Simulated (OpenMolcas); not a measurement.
## Ni³⁺: multiconfigurational calculation

- system: Ni³⁺, among 6 point charges of −2 e at 2.01 Å, octahedron (Oh), whose field is part of the energies.
- method: state-averaged CASSCF, active space 7 electrons in the shell 3d, basis ANO-RCC-VDZP, DKH2 scalar Hamiltonian, spin-orbit coupling by RASSI with atomic mean-field integrals (OpenMolcas)

The input:
```
&GATEWAY
Coord
1

Ni 0.0 0.0 0.0
Basis=ANO-RCC-VDZP
Group=XYZ
NoMove
AngMom=0.0 0.0 0.0
AMFI
XField
3 Angstrom 0
2.010000 0.000000 0.000000 -2.000000
0.000000 2.010000 0.000000 -2.000000
0.000000 0.000000 2.010000 -2.000000
&SEWARD
&RASSCF
FileOrb=start.orb
Symmetry=1
Spin=4
nActEl=7 0 0
Inactive=3 6
Ras2=5 0
CIRoot=10 10 1
SDav=10
CIMx=300
Iter=120 100
PrWF=0.3
OrbListing=Nothing
MaxOrb=0
>>> COPY $Project.JobIph JOB001
&RASSCF
FileOrb=start.orb
Symmetry=1
Spin=2
nActEl=7 0 0
Inactive=3 6
Ras2=5 0
CIRoot=40 40 1
SDav=40
CIMx=300
Iter=120 100
PrWF=0.3
OrbListing=Nothing
MaxOrb=0
>>> COPY $Project.JobIph JOB002
&RASSI
NrOfJobIphs=2 10 40
1 2 3 4 5 6 7 8 9 10
1 2 3 4 5 6 7 8 9 10 11 12 13 14 15 16 17 18 19 20 21 22 23 24 25 26 27
28 29 30 31 32 33 34 35 36 37 38 39 40
IphNames
JOB001
JOB002
EJob
SpinOrbit
DIPRint=1.0
SOCoupling=1000.0
Subsets=2
Property=9
'ANGMOM' 1 'ANGMOM' 2 'ANGMOM' 3 'MLTPL  1' 1 'MLTPL  1' 2 'MLTPL  1' 3
'AMFI' 1 'AMFI' 2 'AMFI' 3
SOProperty=3
'ANGMOM' 1 'ANGMOM' 2 'ANGMOM' 3
```

The file start.orb holds starting orbitals from an earlier step. A driver script formed the levels outside the program, from RASSI's spin-orbit matrix and the active-space energies, averaged over the components of each term or state.

Run as:
```bash
OMP_NUM_THREADS=1 MOLCAS_MEM=1689 MOLCAS_PROJECT=a pymolcas a.inp > a.log  # once for each step of the input, in one work folder
```

Output (extracts):
```
--- SEWARD ---
Basis set label: NI.ANO-RCC...5S4P2D1F.

      Electronic valence basis set:
      ------------------
      Associated Effective Charge  28.000000 au
      Associated Actual Charge     28.000000 au
      Nuclear Model: Point charge

      Shell  nPrim  nBasis  Cartesian Spherical Contaminant
         s      21       5        X
         p      15       4        X
         d      10       2                 X
         f       6       1                 X
                  Relativistic Douglas-Kroll-Hess integrals:
                    - DKH order of Hamiltonian: 2
                    - DKH order of Properties : 0
                  Atomic mean-field integrals
--- RASSCF ---
Wave function specifications:
      -----------------------------

      Number of closed shell electrons          18
      Number of electrons in active shells       7
      Max number of holes in RAS1 space          0
      Max nr of electrons in RAS3 space          0
      Number of inactive orbitals                9
      Number of active orbitals                  5
      Number of secondary orbitals              20
      Spin quantum number                      1.5
      State symmetry                             1
Orbital specifications:
      -----------------------

      Symmetry species                           1   2
                                                ag  au
      Frozen orbitals                            0   0
      Inactive orbitals                          3   6
      Active orbitals                            5   0
      RAS1 orbitals                              0   0
      RAS2 orbitals                              5   0
      RAS3 orbitals                              0   0
      Secondary orbitals                         7  13
      Deleted orbitals                           0   0
      Number of basis functions                 15  19
      Number of CSFs                            10
      Number of root(s) required                10
      Iter CI   SX   CI       RASSCF       Energy    max ROT     max BLB   max BLB  Level Ln srch  Step   QN
          iter iter root      energy       change     param      element    value   shift minimum  type update
 Nr of preliminary CI iterations:   1
      Total energies have been shifted. Add                -1000.00 au
        1   1    6    0  -526.01000241    0.00E+00  -1.65E-01*   8  15 1  6.59E-01*  0.00   0.00    SX    NO
        2   1    6    0  -526.31679184   -3.07E-01*  7.07E-02    6  12 2  4.30E-01*  0.34   0.00    SX    NO
        3   1    5    0  -526.37757990   -6.08E-02* -4.65E-02    4  10 2 -1.81E-01*  0.04   0.00    SX    NO
        4   1    5    0  -526.38955417   -1.20E-02* -3.25E-02    6  12 2  1.36E-01*  0.22   0.00    SX    NO
        5   1    5    0  -526.39709908   -7.54E-03* -1.24E-02    6  12 2 -9.03E-02*  0.10   0.61    QN   YES
        6   1    4    0  -526.40269434   -5.60E-03* -2.69E-04    6  12 2 -3.01E-03*  0.14   1.02    QN   YES
        7   1    4    0  -526.40269777   -3.43E-06* -2.16E-05    5  11 2 -1.81E-04*  0.15   1.04    QN   YES
        8   1    3    0  -526.40269779   -1.73E-08*  6.78E-06    4  11 1 -1.99E-05   0.15   1.16    QN   YES
        9   1    3    0  -526.40269779   -5.43E-10  -4.02E-07    5  11 2  2.08E-06   0.15   1.03    QN   YES
      Convergence after  9 iterations
       10   1    3    0  -526.40269779   -2.50E-12  -4.02E-07    6  12 2  3.59E-07   0.15   1.03    QN   YES
      Natural orbitals and occupation numbers for root  1
      sym 1:   1.853076   1.853076   1.000000   1.146924   1.146924
      Natural orbitals and occupation numbers for root  2
      sym 1:   1.895456   1.104544   1.104544   1.895456   1.000000
      Natural orbitals and occupation numbers for root  3
      sym 1:   1.104515   1.895485   1.000000   1.895485   1.104515
::    RASSCF root number  1 Total energy:  -1526.44083093
::    RASSCF root number  2 Total energy:  -1526.44083093
::    RASSCF root number  3 Total energy:  -1526.44083093
::    RASSCF root number  4 Total energy:  -1526.42863663
::    RASSCF root number  5 Total energy:  -1526.42863663
::    RASSCF root number  6 Total energy:  -1526.42863663
::    RASSCF root number  7 Total energy:  -1526.41365183
::    RASSCF root number  8 Total energy:  -1526.33497447
::    RASSCF root number  9 Total energy:  -1526.33497447
::    RASSCF root number 10 Total energy:  -1526.33497447
--- RASSCF ---
Wave function specifications:
      -----------------------------

      Number of closed shell electrons          18
      Number of electrons in active shells       7
      Max number of holes in RAS1 space          0
      Max nr of electrons in RAS3 space          0
      Number of inactive orbitals                9
      Number of active orbitals                  5
      Number of secondary orbitals              20
      Spin quantum number                      0.5
      State symmetry                             1
Orbital specifications:
      -----------------------

      Symmetry species                           1   2
                                                ag  au
      Frozen orbitals                            0   0
      Inactive orbitals                          3   6
      Active orbitals                            5   0
      RAS1 orbitals                              0   0
      RAS2 orbitals                              5   0
      RAS3 orbitals                              0   0
      Secondary orbitals                         7  13
      Deleted orbitals                           0   0
      Number of basis functions                 15  19
      Number of CSFs                            40
      Number of root(s) required                40
      Iter CI   SX   CI       RASSCF       Energy    max ROT     max BLB   max BLB  Level Ln srch  Step   QN
          iter iter root      energy       change     param      element    value   shift minimum  type update
 Nr of preliminary CI iterations:   1
      Total energies have been shifted. Add                -1000.00 au
        1   1    3    0  -526.26328498    0.00E+00   5.75E-03    5  12 1 -1.75E-02*  0.14   0.00    SX    NO
        2   1    5    0  -526.26355493   -2.70E-04* -2.86E-03    6  12 2 -1.51E-02*  0.13   0.00    SX    NO
        3   1    5    0  -526.26361552   -6.06E-05*  2.26E-03    6  12 2  8.25E-03*  0.14   0.00    SX    NO
        4   1    5    0  -526.26364470   -2.92E-05* -1.57E-03    6  12 2 -6.32E-03*  0.13   0.00    SX    NO
        5   1    5    0  -526.26365918   -1.45E-05*  6.53E-04    6  12 2  4.43E-03*  0.14   0.58    LS   YES
        6   1    3    0  -526.26367432   -1.51E-05* -6.69E-06    6  12 2 -3.61E-05   0.13   1.00    QN   YES
        7   1    3    0  -526.26367432   -1.77E-09   1.06E-06    6  12 2 -8.74E-06   0.13   1.20    QN   YES
      Convergence after  7 iterations
        8   1    3    0  -526.26367432   -5.75E-11   1.06E-06    6   9 2  6.74E-08   0.13   1.20    QN   YES
      Natural orbitals and occupation numbers for root  1
      sym 1:   1.822021   1.772337   0.518193   1.744801   1.142649
      Natural orbitals and occupation numbers for root  2
      sym 1:   1.737418   1.787102   1.142649   1.814638   0.518193
      Natural orbitals and occupation numbers for root  3
      sym 1:   1.455210   1.611669   1.311862   1.516965   1.104293
::    RASSCF root number  1 Total energy:  -1526.34283513
::    RASSCF root number  2 Total energy:  -1526.34283513
::    RASSCF root number  3 Total energy:  -1526.33760322
::    RASSCF root number  4 Total energy:  -1526.33760322
::    RASSCF root number  5 Total energy:  -1526.33760322
::    RASSCF root number  6 Total energy:  -1526.33711109
::    RASSCF root number  7 Total energy:  -1526.33711109
::    RASSCF root number  8 Total energy:  -1526.33711109
::    RASSCF root number  9 Total energy:  -1526.33259835
::    RASSCF root number 10 Total energy:  -1526.30771721
::    RASSCF root number 11 Total energy:  -1526.30771721
::    RASSCF root number 12 Total energy:  -1526.30771721
::    RASSCF root number 13 Total energy:  -1526.30481917
::    RASSCF root number 14 Total energy:  -1526.30481917
::    RASSCF root number 15 Total energy:  -1526.30481917
::    RASSCF root number 16 Total energy:  -1526.30271917
::    RASSCF root number 17 Total energy:  -1526.30271917
::    RASSCF root number 18 Total energy:  -1526.30271917
::    RASSCF root number 19 Total energy:  -1526.30068138
::    RASSCF root number 20 Total energy:  -1526.30068138
::    RASSCF root number 21 Total energy:  -1526.29260440
::    RASSCF root number 22 Total energy:  -1526.29260440
::    RASSCF root number 23 Total energy:  -1526.29260440
::    RASSCF root number 24 Total energy:  -1526.28991397
::    RASSCF root number 25 Total energy:  -1526.28991397
::    RASSCF root number 26 Total energy:  -1526.28721090
::    RASSCF root number 27 Total energy:  -1526.28721090
::    RASSCF root number 28 Total energy:  -1526.28721090
::    RASSCF root number 29 Total energy:  -1526.20729986
::    RASSCF root number 30 Total energy:  -1526.20729986
--- RASSI ---
SPIN-FREE ENERGIES:
  (Shifted by EMIN (a.u.) =      -1526.4408309257)

 SF State       Relative EMIN(au)   Rel lowest level(eV)    D:o, cm**(-1)      L_eff

     1             0.0000000000        0.0000000000              0.0000         3.0
     2             0.0000000000        0.0000000000              0.0000         3.0
     3             0.0000000000        0.0000000000              0.0000         3.0
     4             0.0121942990        0.3318237803           2676.3393         3.0
     5             0.0121942990        0.3318237803           2676.3393         3.0
     6             0.0121942990        0.3318237803           2676.3393         3.0
     7             0.0271790941        0.7395808270           5965.1217         3.0
    11             0.0979957932        2.6666013802          21507.5906         4.0
    12             0.0979957932        2.6666013802          21507.5906         4.0
    13             0.1032277017        2.8089688630          22655.8618         4.0
    14             0.1032277017        2.8089688630          22655.8618         4.0
    15             0.1032277017        2.8089688630          22655.8618         4.0
    16             0.1037198382        2.8223605797          22763.8733         4.1
    17             0.1037198382        2.8223605797          22763.8733         4.1
    18             0.1037198382        2.8223605797          22763.8733         4.1
    10             0.1058564583        2.8805009735          23232.8072         1.0
     8             0.1058564583        2.8805009735          23232.8072         1.0
     9             0.1058564583        2.8805009735          23232.8072         1.0
    19             0.1082325790        2.9451585123          23754.3054         4.0
    20             0.1331137143        3.6222086935          29215.0834         2.8
    21             0.1331137143        3.6222086935          29215.0834         2.8
    22             0.1331137143        3.6222086935          29215.0834         2.8
    23             0.1360117522        3.7010683238          29851.1292         4.9
    24             0.1360117522        3.7010683238          29851.1292         4.9
    25             0.1360117522        3.7010683238          29851.1292         4.9
    26             0.1381117524        3.7582122407          30312.0260         4.7
    27             0.1381117524        3.7582122407          30312.0260         4.7
    28             0.1381117524        3.7582122407          30312.0260         4.7
    29             0.1401495412        3.8136632973          30759.2689         4.9
    30             0.1401495412        3.8136632973          30759.2689         4.9
    31             0.1482265286        4.0334493210          32531.9627         4.1
    32             0.1482265286        4.0334493210          32531.9627         4.1
    33             0.1482265286        4.0334493210          32531.9627         4.1
    34             0.1509169596        4.1066596782          33122.4441         2.2
    35             0.1509169596        4.1066596782          33122.4441         2.2
    36             0.1536200279        4.1802139140          33715.6990         2.6
    37             0.1536200279        4.1802139140          33715.6990         2.6
    38             0.1536200279        4.1802139140          33715.6990         2.6
    39             0.2335310636        6.3547039724          51254.1441         3.0
    40             0.2335310636        6.3547039724          51254.1441         3.0
Eigenvalues of complex Hamiltonian:
   -----------------------------------
  (Shifted by EMIN (a.u.) =      -1526.4408309257)

 SO State       Relative EMIN(au)   Rel lowest level(eV)    D:o, cm**(-1)     J-value

     1            -0.0049059384        0.0000000000              0.0000         3.5
     2            -0.0049059384        0.0000000000              0.0000         3.5
     3            -0.0029562089        0.0530548413            427.9162         3.7
     4            -0.0029562089        0.0530548413            427.9162         3.2
     5            -0.0029562089        0.0530548413            427.9162         3.4
     6            -0.0029562089        0.0530548413            427.9162         3.1
     7             0.0004005741        0.1443975622           1164.6449         2.8
     8             0.0004005741        0.1443975622           1164.6449         3.1
     9             0.0004005741        0.1443975622           1164.6449         3.0
    10             0.0004005741        0.1443975622           1164.6449         3.0
    11             0.0021632303        0.1923618800           1551.5032         2.4
    12             0.0021632303        0.1923618800           1551.5032         2.4
    13             0.0114468283        0.4449814515           3589.0174         2.9
    14             0.0114468283        0.4449814515           3589.0174         2.9
    15             0.0118234711        0.4552304241           3671.6810         2.6
    16             0.0118234711        0.4552304241           3671.6810         2.6
    17             0.0118234711        0.4552304241           3671.6810         3.1
    18             0.0118234711        0.4552304241           3671.6810         3.1
    19             0.0132287167        0.4934691045           3980.0967         2.1
    20             0.0132287167        0.4934691045           3980.0967         2.3
    21             0.0132287167        0.4934691045           3980.0967         2.1
    22             0.0132287167        0.4934691045           3980.0967         2.3
    23             0.0138400029        0.5101030489           4114.2586         2.4
    24             0.0138400029        0.5101030489           4114.2586         2.4
    25             0.0282880377        0.9032541056           7285.2357         2.3
    26             0.0282880377        0.9032541056           7285.2357         2.3
    27             0.0282880377        0.9032541056           7285.2357         2.3
    28             0.0282880377        0.9032541056           7285.2357         2.3
    29             0.0964502793        2.7580431872          22245.1185         3.7
    30             0.0964502793        2.7580431872          22245.1185         3.7
    31             0.0964502793        2.7580431872          22245.1185         3.2
    32             0.0964502793        2.7580431872          22245.1185         3.2
    33             0.1006129578        2.8713154416          23158.7209         3.4
    34             0.1006129578        2.8713154416          23158.7209         3.4
    35             0.1006129578        2.8713154416          23158.7209         3.8
    36             0.1006129578        2.8713154416          23158.7209         3.8
    37             0.1037696857        2.9572143817          23851.5425         2.0
    38             0.1037696857        2.9572143817          23851.5425         2.0
    39             0.1039025844        2.9608307406          23880.7104         1.4
    40             0.1039025844        2.9608307406          23880.7104         2.4
    41             0.1039025844        2.9608307406          23880.7104         2.5
Weights of the five most important spin-orbit-free states for each spin-orbit state.

 SO State  Total energy (au)           Spin-free states, spin, and weights
 -------------------------------------------------------------------------------------------------------
    1        -0.004906       1 1.5  0.3272    3 1.5  0.3272    2 1.5  0.3272    4 1.5  0.0053    6 1.5  0.0053
    2        -0.004906       2 1.5  0.3272    1 1.5  0.3272    3 1.5  0.3272    6 1.5  0.0053    4 1.5  0.0053
    3        -0.002956       3 1.5  0.4103    2 1.5  0.3896    1 1.5  0.1275    6 1.5  0.0247    4 1.5  0.0238
    4        -0.002956       3 1.5  0.3655    1 1.5  0.3426    2 1.5  0.2192    4 1.5  0.0241    5 1.5  0.0238
    5        -0.002956       2 1.5  0.4283    1 1.5  0.2673    3 1.5  0.2318    4 1.5  0.0243    6 1.5  0.0235
    6        -0.002956       1 1.5  0.4990    3 1.5  0.2289    2 1.5  0.1994    5 1.5  0.0257    6 1.5  0.0231
    7         0.000401       3 1.5  0.4082    2 1.5  0.2319    1 1.5  0.2143    4 1.5  0.0586    5 1.5  0.0429
    8         0.000401       1 1.5  0.3554    2 1.5  0.3381    3 1.5  0.1608    6 1.5  0.0604    5 1.5  0.0454
    9         0.000401       2 1.5  0.3967    3 1.5  0.2949    1 1.5  0.1627    5 1.5  0.0612    6 1.5  0.0498
   10         0.000401       1 1.5  0.4067    3 1.5  0.2751    2 1.5  0.1725    4 1.5  0.0645    6 1.5  0.0382
   11         0.002163       2 1.5  0.3236    3 1.5  0.3236    1 1.5  0.3236    4 1.5  0.0095    5 1.5  0.0095
   12         0.002163       3 1.5  0.3236    1 1.5  0.3236    2 1.5  0.3236    6 1.5  0.0095    5 1.5  0.0095
```

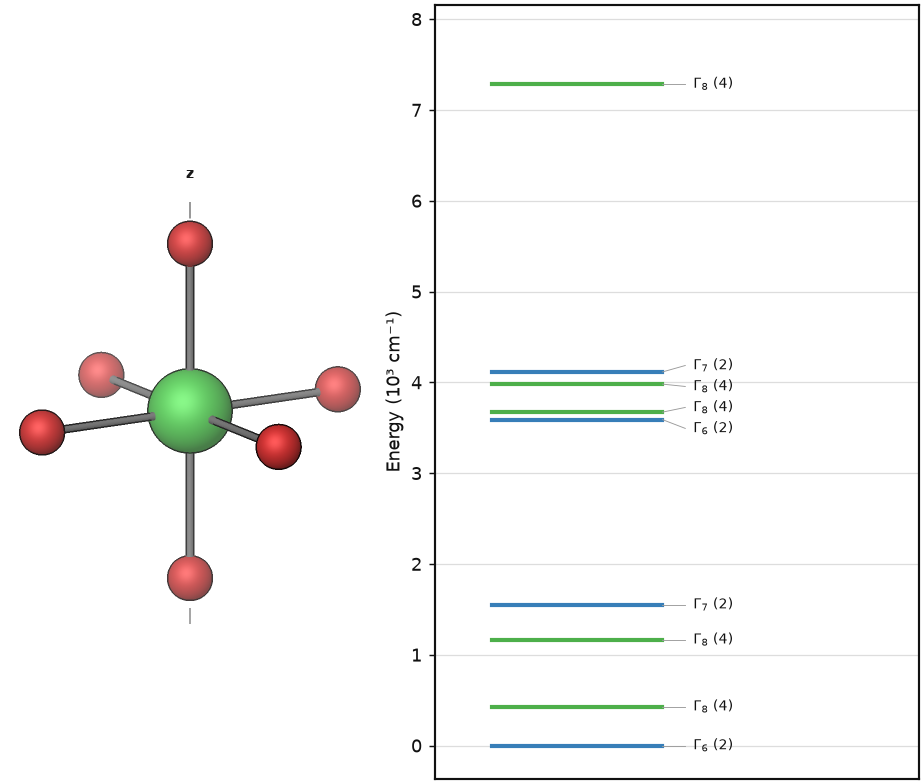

Figure 1. Ni³⁺ (3d⁷) among 6 point charges of −2 e at 2.01 Å, arranged as: octahedron (Oh), with its levels. Labels give the representation in O, Td, D4 or D3 as the site allows (double group for half-integer spin) where it could be assigned and, in brackets, the degeneracy; spin-free states, where drawn, share the zero of the spin-orbit levels. The ground level is Γ₆, a Kramers doublet, 100 % from states of spin multiplicity 4. Its principal g values are 4.78, 4.78 and 4.78, isotropic. The next level lies at 428 cm⁻¹ (Γ₈).

Key numbers:

| quantity | value |
| --- | --- |
| outcome | converged |
| energy of the lowest spin-free term | −1526.44083 hartree |
| energy of the lowest spin-orbit level | −1526.44574 hartree |
| largest spread among components of a term | 0.0 cm⁻¹ |
| hardware | 1 CPU thread, shared host |
| wall time | 10 s |

Remarks:

Without dynamic correlation the splittings between terms come out too large, often by 20 to 50 %. To bear in mind: point charges lack covalency, field too small at true ligand charges; small active space favours high spin, ground spin may be wrong.
